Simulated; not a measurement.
## Ta: single-point calculation

Ta (8 atoms in the cell), computed with DFT PBEsol, scalar-relativistic, plane waves, PAW, no spin polarisation.

The structure derives from a Materials Project entry. It belongs to a series of runs on one base structure; here: mode 1 (-78.7 1/cm) frozen in, largest displacement -0.260 A. Figures and captions count atoms from 1; the log counts them from 0 in places.

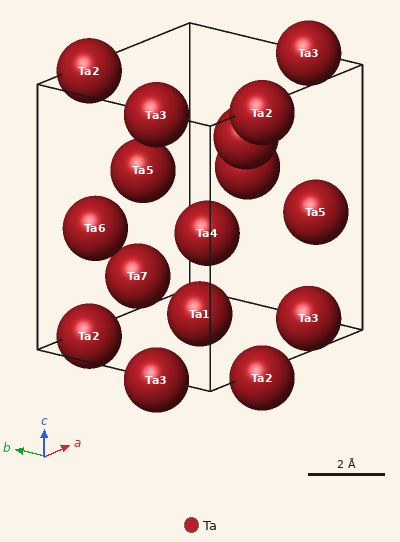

The structure as given in the input (spheres-only view of the cell of the calculation, set on other vectors, seen at an oblique angle; atoms are numbered from 1 in the order of the input). An atom can appear more than once, as a periodic image.

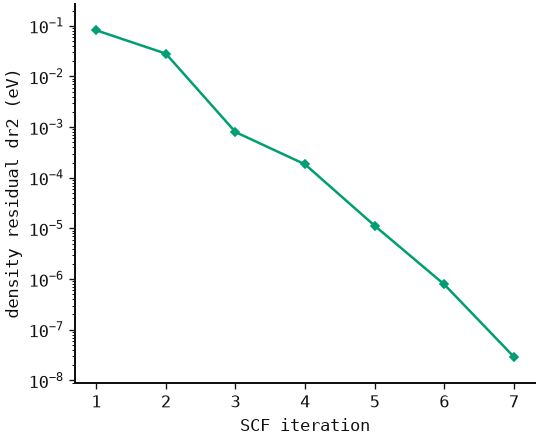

Convergence of the self-consistent field: density residual dr2 against the SCF iteration. The residual falls at every step.

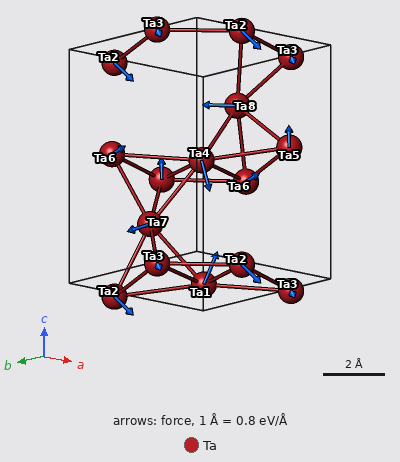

Forces on the atoms as blue arrows (ball-and-stick view of the cell of the calculation, set on other vectors, seen at an oblique angle; atoms are numbered from 1 in the order of the input). The largest act on Ta1, Ta8 (0.96 eV/Å); Ta4 (0.88 eV/Å); Ta2 (0.84 eV/Å); Ta7 (0.71 eV/Å), among others. The geometry is not a stationary point of this energy.

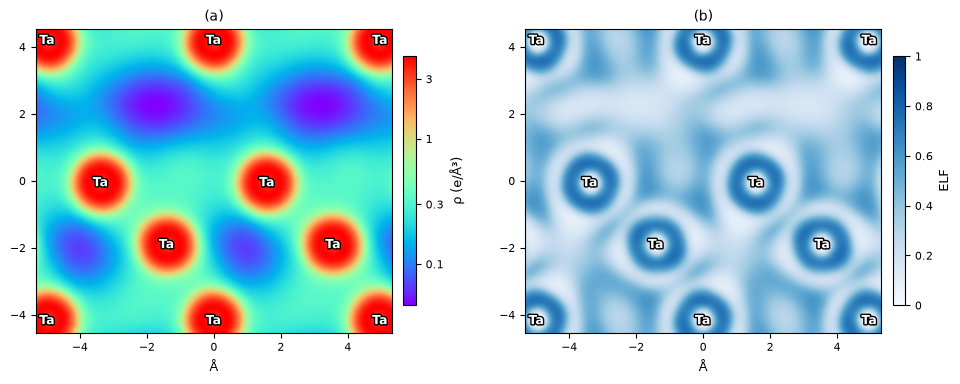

(a) valence electron density; (b) ELF on the (100) plane of the conventional cell. Ta–Ta (2.67 Å): the density is about 0.43 e/Å³ at the midpoint; the ELF is about 0.30 at the midpoint (no localised pair between them). Ta–Ta (2.70 Å): the density is about 0.41 e/Å³ at the midpoint; the ELF is about 0.35 at the midpoint, as expected for nearly free electrons, as in a simple metal. Away from the nuclei the density in this plane falls to 0.05 e/Å³ at its lowest. 5. The strong features right at Ta lie inside the PAW spheres (semicore, d or f shells) and say nothing about bonding. Core electrons are frozen (PAW), so the fields are smoothed inside the atomic spheres.

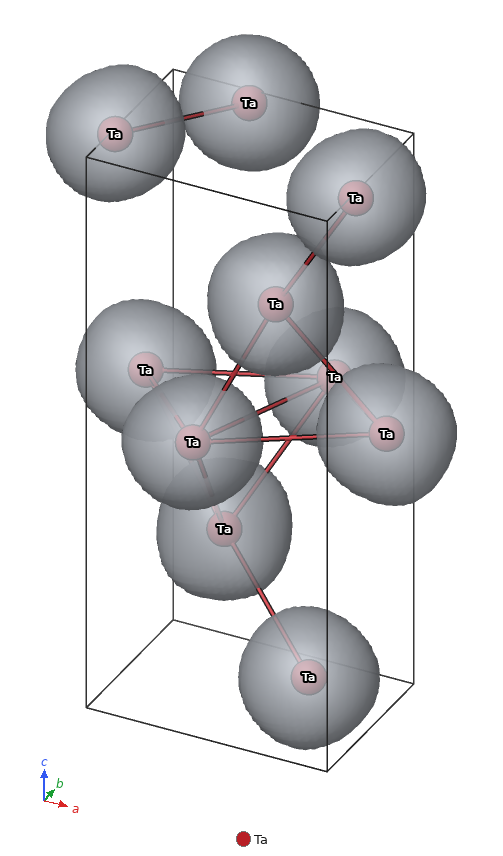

Isosurface of the valence charge density (pseudo) at 0.6 e/Å³ (grey), seen slightly off an axis. Sticks mark near contacts. The outline is the cell set on symmetry axes. At this value the density breaks into separate islands; it holds about 70 % of the electrons treated as valence (semicore included). It is pinched off along the Ta–Ta (2.61 Å), Ta–Ta (2.66 Å), Ta–Ta (2.70 Å) and Ta–Ta (2.77 Å) contacts. On the grid the lowest density along these lines, outside the cores, is 0.47 e/Å³ (Ta–Ta, 2.61 Å), 0.44 e/Å³ (Ta–Ta, 2.66 Å), 0.41 e/Å³ (Ta–Ta, 2.70 Å) and 0.38 e/Å³ (Ta–Ta, 2.77 Å).

The input that produced these results follows, with the program's output.

## Input file
```yaml
crystal:
  lattice:
    - [4.9704539729, 0.0, 0.0]
    - [-2.4852269865, 4.3045394089, 0.0]
    - [0.0, 0.0, 8.3683699696]
  atoms:
    - { symbol: Ta, position: [0.0209745478, 0.3361951959, -0.0290969868] }
    - { symbol: Ta, position: [0.3377789146, 0.0153544346, 0.0213004727] }
    - { symbol: Ta, position: [0.689106152, 0.6834860389, 0.0077965141] }
    - { symbol: Ta, position: [1.0209745478, 0.6898528467, 0.5290969868] }
    - { symbol: Ta, position: [0.6914365654, 0.0153544346, 0.4786995273] }
    - { symbol: Ta, position: [0.3354485012, 0.3298283881, 0.4922034859] }
    - { symbol: Ta, position: [0.6188070523, 0.298297664, 0.75] }
    - { symbol: Ta, position: [0.2854737189, 0.6316309973, 0.25] }
basis:
  ecutwfc: 420
kpoints:
  mp_grid: { grid: [12, 12, 6] }
hamiltonian:
  xc: pbesol
scf:
  occupations: { method: gaussian, width: 0.15 }
output:
  forces: true
  stress: true
  eigenvalues: true
  write_density: true
  write_potential: true
  elf: true
  volumetric_format: npy
```

Launched with:
```bash
dft run input.yaml --threads 2 --pin off --max-ram 5120MiB --backend cpu --events-out ev --progress --plain --runs-dir out
```

## Output
```
Engine: dft, x86_64-unknown-linux-gnu
Pseudopotentials: kind: paw
Pseudopotential: Ta, paw, valence charge 13, recommended cutoff 420 eV (normal), Ta.paw
Functional definition: PBEsol
  exchange = pbesol_x
  correlation = pbesol_c
Crystal: 8 atoms, lattice volume = 179.046 Å³
Basis set: ecut = 420 eV, 3501 PW (Γ), exchange–correlation on 72×72×120 points (8 copies of the dense FFT grid, shifted against one another)
Bands: 63, of which v1, the nominal top of the filled ones, is band 52 counted from 1 (51 counted from 0)
Symmetry: 1 space group operations
Space group: P1 (ITA 1), of the structure as read, at distance tolerance 5.6e-5 Å
k-points: 436 of 864 (time reversal used)
Non-local potential: Ta, projectors of the file, l = 0: 3, l = 1: 2, l = 2: 2, l = 3: 1
PAW form: soft (Blöchl's): semilocal exchange-correlation on the pseudo side does not see the compensation charge
PAW frozen core: Ta, regenerated for the run's functional, and the local potential with it (the file was generated under x = pbe(κ = 0.804, μ = 0.2195149727645171), c = pbe(β = 0.06672455060314922))
PAW one-centre angular grid: Ta, 590 points (default); XC on 64 Gauss nodes
Initial density: superposition of atomic densities (neutral atoms: chi_scale 0, normalization atom), corrected by the library's trained network
Initial wavefunctions: pseudopotential atomic-orbital guess
Functional: x = pbesol(κ = 0.804, μ = 0.12345679012345678), c = pbesol(β = 0.046)
SCF iter   1: F=—  HF=-78441.437358 eV  |F-HF|=—  |Δ(HF+E_count)|=         —  Δρ=6.27e-3  dr2=8.17e-2  ethr=1.77e-3  ⟨swp⟩=6.3  Hψ=112501  notcnv=0
preconditioner: auto → Kerker (q_TF=auto, 2.492 Å⁻¹)  [metal: Δε(μ)=0.001 eV  Ē_g=3.442 eV  σ=0.150 eV  W_gap=0.01  n_scr=36 (ndim 8)  ℏωp=17.6 eV  f_vac=0.000  D(μ)=9.30/eV (n_scr^D=98)]
SCF iter   2: F=—  HF=-78441.426170 eV  |F-HF|=—  |Δ(HF+E_count)|=   1.12e-2  Δρ=3.60e-3  dr2=2.83e-2  ethr=7.86e-5  ⟨swp⟩=1.3  Hψ=31996  notcnv=0
SCF iter   3: F=—  HF=-78441.419569 eV  |F-HF|=—  |Δ(HF+E_count)|=   6.60e-3  Δρ=5.68e-4  dr2=8.00e-4  ethr=2.72e-5  ⟨swp⟩=2.0  Hψ=35184  notcnv=0
SCF iter   4: F=—  HF=-78441.419459 eV  |F-HF|=—  |Δ(HF+E_count)|=   1.09e-4  Δρ=2.41e-4  dr2=1.84e-4  ethr=7.69e-7  ⟨swp⟩=2.0  Hψ=33013  notcnv=0
SCF iter   5: F=—  HF=-78441.419415 eV  |F-HF|=—  |Δ(HF+E_count)|=   4.47e-5  Δρ=5.96e-5  dr2=1.13e-5  ethr=1.77e-7  ⟨swp⟩=2.0  Hψ=33379  notcnv=0
SCF iter   6: F=—  HF=-78441.419255 eV  |F-HF|=—  |Δ(HF+E_count)|=   1.59e-4  Δρ=1.78e-5  dr2=7.83e-7  ethr=1.09e-8  ⟨swp⟩=2.0  Hψ=34079  notcnv=0
SCF iter   7: F=-78441.419255 eV  HF=-78441.419255 eV  |F-HF|=3.68e-9  |Δ(HF+E_count)|=   3.60e-8  Δρ=3.65e-6  dr2=2.91e-8  ethr=9.62e-11  ⟨swp⟩=16.6  Hψ=203637  notcnv=0
SCF 1 converged in 7 iterations: F = -78441.419255 eV  dr2 = 2.91e-8
  greatest PAW one-centre occupation: 1.000 electrons in one spin orbital (limit 2), on the Ta atom at site 6 (counted from 0), in its partial waves of l = 0
SCF converged after 7 iterations
Free energy (F): -78441.419255 eV
Harris-Foulkes:  -78441.419255 eV  (|F-HF|=3.68e-9)
Internal energy: -78441.313349 eV  (E = F + TS)
E sigma→0 (E₀):  -78441.366302 eV
Entropy (-TS):   -0.105907 eV (-13.238 meV/atom)
Fermi energy:    14.390250 eV
--- Per-component energies (eV) ---
  E_band       = -1299.494751
  E_kinetic    = 2919.186766
  E_local      = -6539.767923  (includes V_loc(G=0)·N_el)
  E_nonlocal   = 147.470215
  E_hartree    = 2355.503686
  E_xc         = -1725.836463
  E_vxc        = -1617.517948  (∫ρ·V_xc dr)
  E_paw        = -66180.277356  (= ΣΔE_a)
  E_vpaw       = -919.875818  (= ΣTr[D̂ρ^β])
  E_aug_tail   = 0.001160  (compensation charges beyond the density's cutoff)
  E_ewald      = -9419.302606
  E_core_change = 1.709172  (= ΣΔE_core)
  E_smearing   = -0.105907  (= −TS)
  E_closure    = 0.000000  (closes the sum)
  Σ components = -78441.419255   (vs F -78441.419255, Δ=0.00e0)
--- Forces (eV/Å), atoms counted from 1 ---
  atom   1  Ta     0.16670410     0.47604062    -0.81820289
  atom   2  Ta     0.35974619     0.42148000     0.63376304
  atom   3  Ta     0.04213235     0.13506354     0.25916649
  atom   4  Ta     0.28875300    -0.07586489     0.83198537
  atom   5  Ta    -0.02482865     0.02374368    -0.64365443
  atom   6  Ta     0.34448632     0.15841842    -0.26304533
  atom   7  Ta    -0.40338246    -0.57624599     0.08247320
  atom   8  Ta    -0.77360629    -0.56262962    -0.08248392
  max |Σ_I F_I| component: 5.77e-6 eV/Å
--- Stress (GPa, compression-positive) ---
       -2.181196       0.244163       2.767874
        0.244163      -2.152093      -2.702862
        2.767875      -2.702862      -2.466488
  P = ⅓ Tr σ = -2.2666 GPa (-22.666 kbar)
--- Band table (eV; the first three rows and the last of 436) ---
  k-point 0: bands = ["-53.1828", "-53.1673", "-53.0755", "-53.0305", "-52.9612", "-52.9456", "-52.8739", "-52.8293", "-20.4484", "-20.0638", "-20.0334", "-20.0174", "-19.9751", "-19.9257", "-19.8775", "-19.8706", "-19.8541", "-19.7997", "-19.7636", "-19.7589", "-19.7203", "-19.6725", "-19.3237", "-19.2767", "-19.2715", "-19.2330", "-19.2119", "-19.0644", "-19.0490", "-19.0242", "-18.9727", "-18.6360", "7.1120", "8.6890", "11.2108", "11.2886", "11.5383", "12.0333", "12.0366", "12.2715", "12.4471", "12.5790", "12.7082", "12.9556", "13.1820", "13.2873", "13.5627", "13.8683", "13.8925", "13.9708", "14.0305", "14.3300", "14.5381", "14.6654", "14.7578", "15.0315", "15.2787", "15.3667", "15.4972", "15.5508", "15.8293", "16.5087", "16.6309"]
  k-point 1: bands = ["-53.1818", "-53.1683", "-53.0755", "-53.0307", "-52.9610", "-52.9472", "-52.8702", "-52.8316", "-20.4269", "-20.0943", "-20.0813", "-19.9814", "-19.9647", "-19.9255", "-19.8830", "-19.8710", "-19.8365", "-19.8004", "-19.7718", "-19.7468", "-19.7228", "-19.6896", "-19.3675", "-19.3063", "-19.2316", "-19.2172", "-19.1651", "-19.0618", "-19.0436", "-19.0230", "-18.9688", "-18.6633", "7.1903", "8.5336", "11.2284", "11.3474", "11.5695", "11.9213", "12.1381", "12.2084", "12.3522", "12.6668", "12.7029", "13.0790", "13.2134", "13.2685", "13.5397", "13.7574", "13.9132", "13.9941", "14.1051", "14.2332", "14.4367", "14.7206", "14.8618", "15.0956", "15.2952", "15.4543", "15.5070", "15.5689", "15.8134", "16.3307", "16.4909"]
  k-point 2: bands = ["-53.1789", "-53.1711", "-53.0754", "-53.0309", "-52.9602", "-52.9506", "-52.8615", "-52.8376", "-20.3656", "-20.1707", "-20.1187", "-19.9918", "-19.9493", "-19.9171", "-19.8851", "-19.8728", "-19.8211", "-19.7825", "-19.7672", "-19.7556", "-19.7241", "-19.6635", "-19.4574", "-19.3684", "-19.1873", "-19.1526", "-19.1085", "-19.0588", "-19.0316", "-19.0033", "-18.9516", "-18.7399", "7.4165", "8.1700", "11.2735", "11.3637", "11.7421", "11.8317", "12.0113", "12.2491", "12.3836", "12.6712", "12.7064", "13.0022", "13.2384", "13.4532", "13.5416", "13.7244", "13.8562", "14.0429", "14.1468", "14.2180", "14.3711", "14.6702", "14.8662", "15.2163", "15.3594", "15.4914", "15.5901", "15.7056", "15.8222", "16.1684", "16.2961"]
  k-point 435: bands = ["-53.1560", "-53.1442", "-53.0934", "-53.0327", "-52.9911", "-52.9575", "-52.8646", "-52.8281", "-20.4283", "-20.2998", "-20.0924", "-20.0433", "-19.9469", "-19.9356", "-19.8476", "-19.8128", "-19.7535", "-19.7263", "-19.7036", "-19.6525", "-19.5378", "-19.4947", "-19.4233", "-19.3309", "-19.2746", "-19.2409", "-19.2358", "-19.2040", "-19.1564", "-19.0423", "-18.9753", "-18.6900", "9.6121", "9.7746", "10.5512", "10.6858", "10.6996", "10.9364", "11.7080", "11.7157", "12.0378", "12.1778", "12.4956", "12.5734", "13.0514", "13.1044", "13.2313", "13.2935", "13.4806", "13.5361", "13.8545", "14.3374", "14.4364", "15.0622", "15.0644", "15.3017", "15.4905", "15.6958", "15.8335", "16.1279", "16.4598", "16.5003", "17.0515"]
```

## Key numbers

| quantity | value |
| --- | --- |
| outcome | converged |
| space group (tolerance 0.01 Å) | P1 (1) |
| electrons treated | 104 |
| free energy | −78441.4193 eV |
| Fermi energy | 14.390 eV |
| gap on the k-point mesh | none (metallic) |
| pressure | −2.27 GPa |
| largest force (length of the vector) | 0.961 eV/Å |
| hardware | 2 threads of Intel Xeon (Granite Rapids), 32 GiB of memory available, shared host |
| wall time | 2.2 min (CPU time 4.3 min) |
| peak memory | 2.9 GiB |

Spin–orbit coupling is left out, which matters for Ta.
